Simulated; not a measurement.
Run report: C, single-point calculation

The run: single-point calculation of C (slab, 9 atoms in the cell). Method and program: DFT PBEsol, scalar-relativistic, plane waves, PAW, no spin polarisation.

The structure derives from a Materials Project entry. It belongs to a series of runs on one base structure; here: C lifted by +0.30 A from its best place. Figures and captions count atoms from 1; the log counts them from 0 in places.

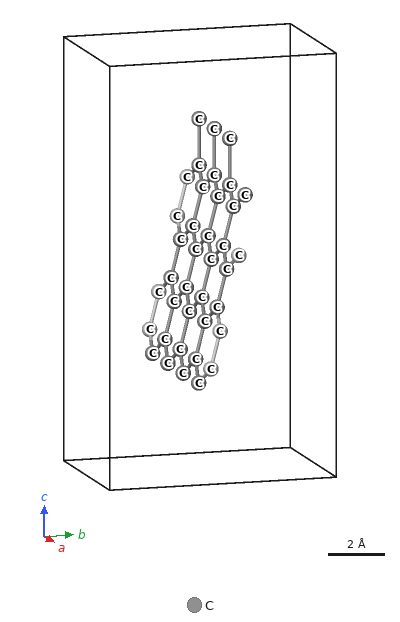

The structure (ball-and-stick view of the 3 repeat of the cell, with the vacuum cut short, seen slightly off an axis; neighbours outside the cell are drawn fainter). An atom can appear more than once, as a periodic image.

**Results in brief**

| quantity | value |
| --- | --- |
| outcome | converged |
| electrons treated | 36 |
| free energy | −2210.5582 eV |
| work function, top face | 6.46 eV |
| work function, bottom face | 6.03 eV |
| Fermi energy | −4.215 eV |
| gap on the k-point mesh | none (metallic) |
| work function (upper face) | 6.46 eV |
| largest force (length of the vector) | 6.950 eV/Å |
| hardware | 2 threads of Intel Xeon @ 2.50GHz (Skylake/Cascade Lake), 189 GiB of memory available, shared host |
| wall time | 54 s (CPU time 1.7 min) |
| peak memory | 0.77 GiB |

The program warns: the k-point mesh lowers the symmetry that the run can use; the exchange-correlation potential is rough where the density is thin.

**Input**
```yaml
crystal:
  lattice:
    - [2.4588140226, 0.0, 0.0]
    - [-1.2294070113, 8.7848638378, 0.0]
    - [0.0, 0.0, 25.8863084286]
  atoms:
    - { symbol: C, position: [0.039169795, 0.0783395899, 0.3283589092] }
    - { symbol: C, position: [0.5489622436, 0.0979244873, 0.3549610354] }
    - { symbol: C, position: [0.5685471412, 0.1370942823, 0.4081652878] }
    - { symbol: C, position: [0.0783395899, 0.1566791797, 0.4347674139] }
    - { symbol: C, position: [0.0983397609, 0.1966795219, 0.4884477367] }
    - { symbol: C, position: [0.6080964507, 0.2161929013, 0.5144630978] }
    - { symbol: C, position: [0.6288557114, 0.2577114228, 0.5695621573] }
    - { symbol: C, position: [0.1376181205, 0.275236241, 0.5927073799] }
    - { symbol: C, position: [0.1376181205, 0.275236241, 0.6585088833] }
basis:
  ecutwfc: 420
kpoints:
  mp_grid: { grid: [12, 4, 1] }
hamiltonian:
  xc: pbesol
scf:
  occupations: { method: gaussian, width: 0.1 }
output:
  forces: true
  stress: true
  eigenvalues: true
  write_density: true
  write_potential: true
  elf: true
  volumetric_format: npy
efield:
  axis: 3
  dipole_correction: true
  ramp_width: 0.04
```

Command:
```bash
dft run input.yaml --threads 2 --pin off --max-ram 5120MiB --backend cpu --events-out ev --progress --plain --runs-dir out
```

**Log**
```
Warning: crystal.symmetry: narrowed to the stabiliser of the k-point mesh — unitary ops 2 → 1; excluded 1 operation that carries a point of the 12×4×1 mesh (shift [0, 0, 0]) off the mesh (the run samples exactly the mesh kpoints.mp_grid names, as under crystal.symmetry.detect: false, and its converged state has the mesh's symmetry, not the crystal's; ε∞, the Born charges and the force constants of a linear response (`dielectric:` by the response, `phonons.method: dfpt`) are averaged over those of the crystal's operations that the state keeps within a tolerance, where `mesh_tensors`, `unaveraged_element` or `gamma_mean_max_change_ev_ang2` stands beside them; a row that `dielectric.field_direction` solves alone is averaged likewise, with nothing beside; a Γ-centred mesh of equal divisions is mapped onto itself by every operation and keeps the whole group, as does a half-shifted one under kpoints.further_shifts: images)
Engine: dft, x86_64-unknown-linux-gnu
Pseudopotentials: kind: paw
Pseudopotential: C, paw, valence charge 4, recommended cutoff 420 eV (normal), C.paw
Functional definition: PBEsol
  exchange = pbesol_x
  correlation = pbesol_c
Crystal: 9 atoms, lattice volume = 559.153 Å³
Basis set: ecut = 420 eV, 10839 PW (Γ), exchange–correlation on 36×120×360 points (8 copies of the dense FFT grid, shifted against one another)
Bands: 27, of which v1, the nominal top of the filled ones, is band 18 counted from 1 (17 counted from 0)
Symmetry: 1 space group operations
k-points: 26 of 48 (time reversal used)
Non-local potential: C, projectors of the file, l = 0: 2, l = 1: 2, l = 2: 1
PAW form: soft (Blöchl's): semilocal exchange-correlation on the pseudo side does not see the compensation charge
PAW frozen core: C, regenerated for the run's functional, and the local potential with it (the file was generated under x = pbe(κ = 0.804, μ = 0.2195149727645171), c = pbe(β = 0.06672455060314922))
PAW one-centre angular grid: C, 110 points (default); XC on 64 Gauss nodes
Initial density: superposition of atomic densities (neutral atoms: chi_scale 0, normalization atom), corrected by the library's trained network
Initial wavefunctions: pseudopotential atomic-orbital guess
Functional: x = pbesol(κ = 0.804, μ = 0.12345679012345678), c = pbesol(β = 0.046)
SCF iter   1: F=—  HF=-2210.789368 eV  |F-HF|=—  |Δ(HF+E_count)|=         —  Δρ=1.54e-2  dr2=5.69e0  ethr=1.77e-3  p=-0.035 e·Å  D=-1.14e-2 V/Å  ΔV_dip=0.30 eV  dr2_dipole=2.03e0  V_vac-E_F(+/−)=6.78/6.48 eV  ⟨swp⟩=9.8  Hψ=4679  notcnv=0  defer=42
efield: sawtooth ramp at fractional position 0.9734 (placed from the atoms, in the widest stretch of the axis that holds none; the zero of the levels goes with the place), width 0.0400; the density the first Hamiltonian is built on has a dipole p = -0.035 e·Å; the dipole correction subtracts the counter field D = -1.14e-2 V/Å, which shifts the + side's vacuum level by +0.30 eV against the − side's; the planar-averaged density in the ramp window peaks in size at 1.7e-5 e/Å³
preconditioner: auto → LDOS  [metal: Δε(μ)=0.008 eV  Ē_g=12.552 eV  σ=0.100 eV  W_gap=0.05  n_scr=54 (ndim 8)  ℏωp=9.4 eV  f_vac=0.771  D(μ)=5.63/eV (n_scr^D=28)  β→1.0]
SCF iter   2: F=—  HF=-2210.589136 eV  |F-HF|=—  |Δ(HF+E_count)|=   2.00e-1  Δρ=6.83e-3  dr2=2.96e-1  ethr=1.77e-3  p=-0.010 e·Å  D=-3.28e-3 V/Å  ΔV_dip=0.09 eV  dr2_dipole=3.48e-3  V_vac-E_F(+/−)=6.39/6.31 eV  ⟨swp⟩=3.3  Hψ=1425  notcnv=0  defer=109
SCF iter   3: F=—  HF=-2210.574792 eV  |F-HF|=—  |Δ(HF+E_count)|=   1.43e-2  Δρ=4.67e-3  dr2=2.04e-1  ethr=8.21e-4  p=-0.035 e·Å  D=-1.12e-2 V/Å  ΔV_dip=0.29 eV  dr2_dipole=3.58e-2  V_vac-E_F(+/−)=6.45/6.16 eV  ⟨swp⟩=2.5  Hψ=1080  notcnv=0  defer=109
SCF iter   4: F=—  HF=-2210.565240 eV  |F-HF|=—  |Δ(HF+E_count)|=   9.55e-3  Δρ=2.42e-3  dr2=6.99e-2  ethr=5.67e-4  p=-0.037 e·Å  D=-1.19e-2 V/Å  ΔV_dip=0.31 eV  dr2_dipole=7.11e-3  V_vac-E_F(+/−)=6.43/6.12 eV  ⟨swp⟩=1.7  Hψ=667  notcnv=0  defer=109
SCF iter   5: F=—  HF=-2210.565473 eV  |F-HF|=—  |Δ(HF+E_count)|=   2.34e-4  Δρ=2.96e-3  dr2=1.56e-1  ethr=1.94e-4  p=-0.051 e·Å  D=-1.64e-2 V/Å  ΔV_dip=0.43 eV  dr2_dipole=4.51e-2  V_vac-E_F(+/−)=6.48/6.05 eV  ⟨swp⟩=2.0  Hψ=650  notcnv=0  defer=109  recentre
SCF iter   6: F=—  HF=-2210.559503 eV  |F-HF|=—  |Δ(HF+E_count)|=   5.97e-3  Δρ=1.11e-3  dr2=1.25e-2  ethr=1.94e-4  p=-0.057 e·Å  D=-1.84e-2 V/Å  ΔV_dip=0.48 eV  dr2_dipole=2.07e-5  V_vac-E_F(+/−)=6.45/5.98 eV  ⟨swp⟩=1.9  Hψ=977  notcnv=0  defer=109
SCF iter   7: F=—  HF=-2210.558389 eV  |F-HF|=—  |Δ(HF+E_count)|=   1.11e-3  Δρ=5.60e-4  dr2=7.13e-3  ethr=3.47e-5  p=-0.061 e·Å  D=-1.98e-2 V/Å  ΔV_dip=0.51 eV  dr2_dipole=1.55e-3  V_vac-E_F(+/−)=6.46/5.95 eV  ⟨swp⟩=2.2  Hψ=953  notcnv=0  defer=105
SCF iter   8: F=—  HF=-2210.558275 eV  |F-HF|=—  |Δ(HF+E_count)|=   1.14e-4  Δρ=3.23e-4  dr2=4.31e-3  ethr=1.98e-5  p=-0.060 e·Å  D=-1.93e-2 V/Å  ΔV_dip=0.50 eV  dr2_dipole=2.01e-3  V_vac-E_F(+/−)=6.47/5.97 eV  ⟨swp⟩=1.0  Hψ=597  notcnv=0  defer=105
SCF iter   9: F=—  HF=-2210.558193 eV  |F-HF|=—  |Δ(HF+E_count)|=   8.18e-5  Δρ=1.50e-4  dr2=7.92e-4  ethr=1.20e-5  p=-0.056 e·Å  D=-1.82e-2 V/Å  ΔV_dip=0.47 eV  dr2_dipole=3.93e-4  V_vac-E_F(+/−)=6.47/6.00 eV  ⟨swp⟩=1.2  Hψ=657  notcnv=0  defer=99
SCF iter  10: F=—  HF=-2210.558210 eV  |F-HF|=—  |Δ(HF+E_count)|=   1.64e-5  Δρ=6.02e-5  dr2=1.21e-4  ethr=2.20e-6  p=-0.053 e·Å  D=-1.72e-2 V/Å  ΔV_dip=0.45 eV  dr2_dipole=5.91e-5  V_vac-E_F(+/−)=6.46/6.02 eV  ⟨swp⟩=1.3  Hψ=611  notcnv=0  defer=99
SCF iter  11: F=—  HF=-2210.558211 eV  |F-HF|=—  |Δ(HF+E_count)|=   1.75e-6  Δρ=1.57e-5  dr2=2.70e-6  ethr=3.36e-7  p=-0.052 e·Å  D=-1.68e-2 V/Å  ΔV_dip=0.44 eV  dr2_dipole=6.23e-7  V_vac-E_F(+/−)=6.46/6.03 eV  ⟨swp⟩=1.2  Hψ=622  notcnv=0  defer=99
SCF iter  12: F=—  HF=-2210.558168 eV  |F-HF|=—  |Δ(HF+E_count)|=   4.33e-5  Δρ=8.56e-6  dr2=4.90e-7  ethr=7.50e-9  p=-0.052 e·Å  D=-1.67e-2 V/Å  ΔV_dip=0.43 eV  dr2_dipole=8.13e-8  V_vac-E_F(+/−)=6.46/6.03 eV  ⟨swp⟩=2.0  Hψ=1031  notcnv=0  defer=99
SCF iter  13: F=-2210.558169 eV  HF=-2210.558169 eV  |F-HF|=1.74e-7  |Δ(HF+E_count)|=   4.40e-7  Δρ=2.39e-6  dr2=5.58e-8  ethr=2.78e-10  p=-0.052 e·Å  D=-1.67e-2 V/Å  ΔV_dip=0.43 eV  dr2_dipole=1.24e-8  V_vac-E_F(+/−)=6.46/6.03 eV  ⟨swp⟩=23.3  Hψ=7052  notcnv=0
SCF 1 converged in 13 iterations: F = -2210.558169 eV  dr2 = 5.58e-8
  greatest PAW one-centre occupation: 0.725 electrons in one spin orbital (limit 2), on the C atom at site 8 (counted from 0), in its partial waves of l = 0
```

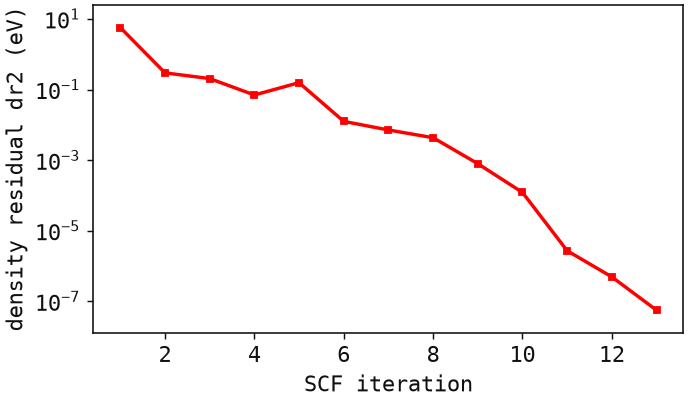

Convergence of the self-consistent field: density residual dr2 against the SCF iteration. The residual comes down, with one marked jump up, by a factor of about 2, at step 5.

```
WARN: The output density's exchange-correlation potential varies sharply where the density is thin. Do not read a vacuum level from v_tot or v_xc, or from such a field of the output density. On a cell that repeats whose density bears no net charge and no dipole along the vacuum's axis use v_es (v_loc + v_h of the components); under efield.dipole_correction with no amplitude use v_es + v_field, which holds any external_charges[].barrier, or the levels of the report's work_function block, which leave it out; under a non-zero efield.amplitude the vacuum is tilted and has no level; on a cell that repeats and bears such a dipole with no correction it is tilted too, and efield.dipole_correction with no amplitude gives each side of its ramp a level where efield: is served; in a cell that repeats whose density bears a net charge (total_charge, or a fill off its count) it is curved and has none; of a slab under crystal.periodic whose density bears no net charge use v_es, which has a level on each side, short of where the two are joined; of another it falls or rises all the way out and has none; of a slab beside external_charges read slab_vacuum_level instead, which it has where they leave it neutral. The grid or the basis barely resolves most such structure, and the values can differ between equally converged runs; as a rule a tighter scf.convergence.dr2_threshold does not remove it. Where the density itself ripples (under the LDA too) a higher basis.ecutwfc lessens it. The files hold the spikes' plane waves up to the density's cutoff. Files: v_tot_of_output_density and the like, and their columns of v_z.tsv (output.write_potential); v_xc_of_output_density and the like, and their columns of v_comp_z.tsv (output.write_potential_components). Measured: with its Gaussian average of σ = 0.25 Å subtracted twice, the exchange-correlation potential is over 0.1 eV at 2574 of the grid points where the equally averaged density (valence and model cores) is under 1e-3 e/Å³, and 0.932 eV at the most among them, at an averaged density of 6.3e-6 e/Å³. The input density's (outcome.potential() and, of a run that writes arrays, v_tot and v_xc) is over 0.1 eV, so measured, at 2518 points of its own thin density, 0.864 eV at the most. See output.write_potential in the manual, Limitations
SCF converged after 13 iterations
Free energy (F): -2210.558169 eV
Harris-Foulkes:  -2210.558169 eV  (|F-HF|=1.74e-7)
Internal energy: -2210.523696 eV  (E = F + TS)
E sigma→0 (E₀):  -2210.540932 eV
Entropy (-TS):   -0.034473 eV (-3.830 meV/atom)
Fermi energy:    -4.214944 eV
Dipole field:    D = -0.016653 V/Å  (p = -0.051459 e·Å, saw-weighted, corrected)
Work function:   Φ+ = 6.4629 eV   Φ− = 6.0319 eV
Levels:          The Fermi level and band energies are counted from a zero that moves with the ramp; work functions are not
--- Per-component energies (eV) ---
  E_band       = -436.051149
  E_kinetic    = 789.695657
  E_local      = -14102.338594  (includes V_loc(G=0)·N_el)
  E_nonlocal   = 247.713062
  E_hartree    = 6604.091529
  E_xc         = -419.674762
  E_vxc        = -520.726268  (∫ρ·V_xc dr)
  E_paw        = -856.097338  (= ΣΔE_a)
  E_vpaw       = -58.416553  (= ΣTr[D̂ρ^β])
  E_aug_tail   = 0.000065  (compensation charges beyond the density's cutoff)
  E_efield     = 0.000428  (sawtooth field / dipole correction)
  E_vefield    = -0.155995  (∫n·V_field dr)
  E_ewald      = 5525.896352
  E_core_change = 0.189905  (= ΣΔE_core)
  E_smearing   = -0.034473  (= −TS)
  E_closure    = -0.000000  (closes the sum)
  Σ components = -2210.558169   (vs F -2210.558169, Δ=0.00e0)
--- Forces (eV/Å), atoms counted from 1 ---
  atom   1  C      0.00000133     0.53231246     2.09238917
  atom   2  C     -0.00000030    -0.78389828    -3.07034704
  atom   3  C     -0.00000844     0.30114534     1.24157021
  atom   4  C      0.00000464    -0.00872063    -0.06460872
  atom   5  C     -0.00000846    -0.11122296    -0.39476273
  atom   6  C      0.00001058     0.44802647     1.17808499
  atom   7  C      0.00001534    -0.56370840    -3.19941908
  atom   8  C     -0.00001328    -0.03498701     6.94947746
  atom   9  C     -0.00000512     0.22105836    -4.73242071
  max |Σ_I F_I| component: 3.65e-5 eV/Å
--- Stress (GPa, compression-positive) ---
       -0.180643       0.000030       0.000015
        0.000030      -0.030130      -0.032775
        0.000015      -0.032774      -2.451552
  P = ⅓ Tr σ = -0.8874 GPa (-8.874 kbar)
--- Band table (eV; the first three rows and the last of 26) ---
  k-point 0: bands = ["-23.0151", "-22.0930", "-20.6344", "-18.7816", "-15.8752", "-13.9572", "-11.5007", "-11.0888", "-10.1133", "-10.0911", "-9.4401", "-8.8348", "-8.6175", "-8.3019", "-7.2304", "-7.0129", "-5.9139", "-4.2736", "-4.1464", "-0.6758", "-0.0467", "0.5404", "0.8187", "1.4739", "1.7348", "2.0539", "2.1668"]
  k-point 1: bands = ["-23.0151", "-22.0930", "-20.6344", "-18.7816", "-15.8752", "-13.9572", "-11.5007", "-11.0889", "-10.1132", "-10.0911", "-9.4401", "-8.8348", "-8.6175", "-8.3020", "-7.2305", "-7.0130", "-5.9139", "-4.2743", "-4.1462", "-0.6759", "0.1272", "0.5404", "0.9671", "1.4524", "1.5607", "1.7810", "2.0924"]
  k-point 2: bands = ["-23.0151", "-22.0930", "-20.6344", "-18.7816", "-15.8752", "-13.9572", "-11.5007", "-11.0890", "-10.1131", "-10.0912", "-9.4401", "-8.8349", "-8.6175", "-8.3019", "-7.2306", "-7.0132", "-5.9141", "-4.2751", "-4.1460", "-0.6759", "0.5406", "0.5649", "0.7270", "1.2611", "1.5492", "1.7967", "2.0508"]
  k-point 25: bands = ["-18.7603", "-18.7384", "-18.1812", "-17.5245", "-16.5024", "-16.3398", "-14.8966", "-14.8949", "-12.3490", "-11.8448", "-11.1203", "-10.6659", "-6.3687", "-6.3462", "-6.1418", "-5.8199", "-5.5101", "-4.6756", "-4.5360", "-3.3372", "-1.8654", "-1.7253", "-1.2455", "-1.2229", "3.5539", "4.3918", "5.7897"]
```

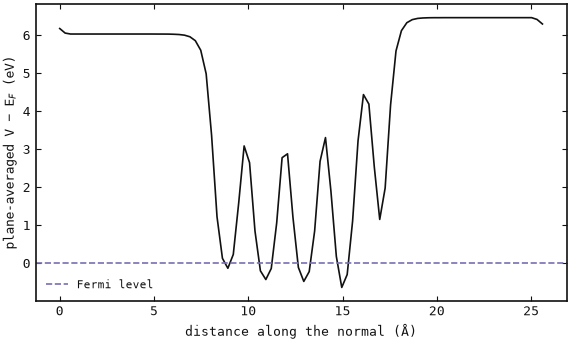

Plane average of the electrostatic potential energy of an electron across the cell, from the Fermi level. The vacuum level lies 6.46 eV above the Fermi level on the upper side and 6.03 eV on the lower.

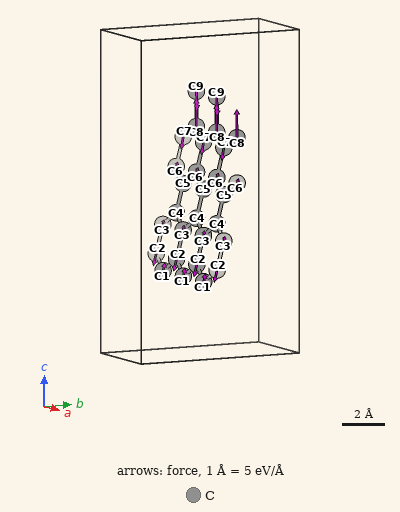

Forces on the atoms as pink arrows (ball-and-stick view of the 2 repeat of the cell, with the vacuum cut short, seen slightly off an axis; neighbours outside the cell are drawn fainter; atoms are numbered from 1 in the order of the input); the smallest are left out. The largest act on C8 (6.95 eV/Å); C9 (4.74 eV/Å); C7 (3.25 eV/Å); C2 (3.17 eV/Å), among others. The geometry is not a stationary point of this energy.

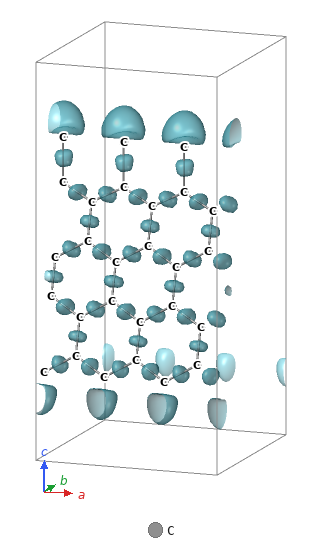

Isosurface of the ELF at 0.85 (cyan), seen slightly off an axis. Only the valence region is drawn (cores and ρ < 0.01 e/Å³ removed). Sticks mark near contacts. Values along the shortest contacts: C–C (1.42 Å): the ELF peaks at about 0.95 between the atoms, which marks a shared electron pair. In a PAW calculation such maps are meaningful between the atoms, not at the nuclei.

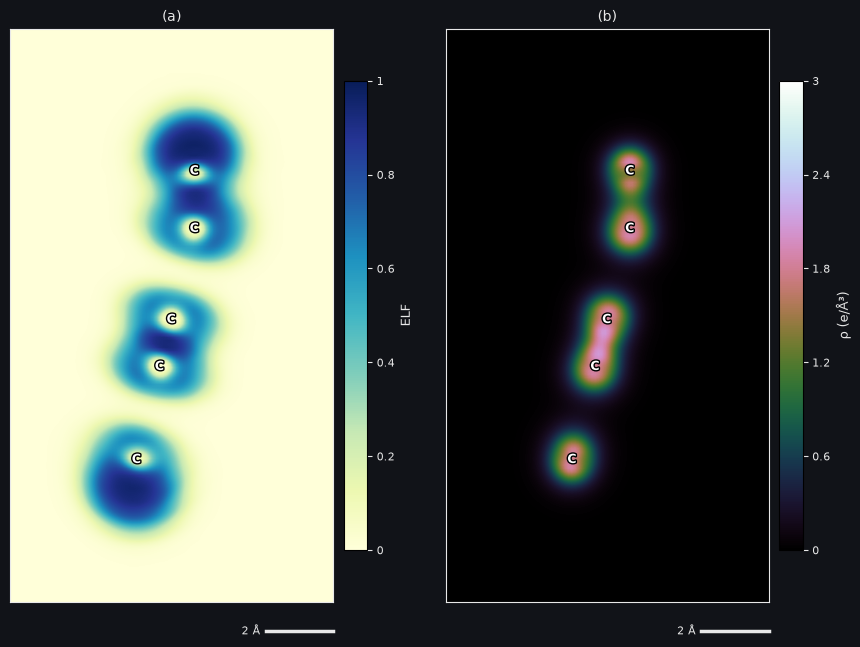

(a) ELF; (b) valence pseudo-density on the (100) plane of the calculation cell, a cut from vacuum to vacuum. The section cuts through C sites. C–C (1.43 Å): ρ is about 2 e/Å³ halfway; the ELF peaks at about 0.95 between the atoms, which marks a covalent bond. The density dies away to nearly zero in the vacuum.
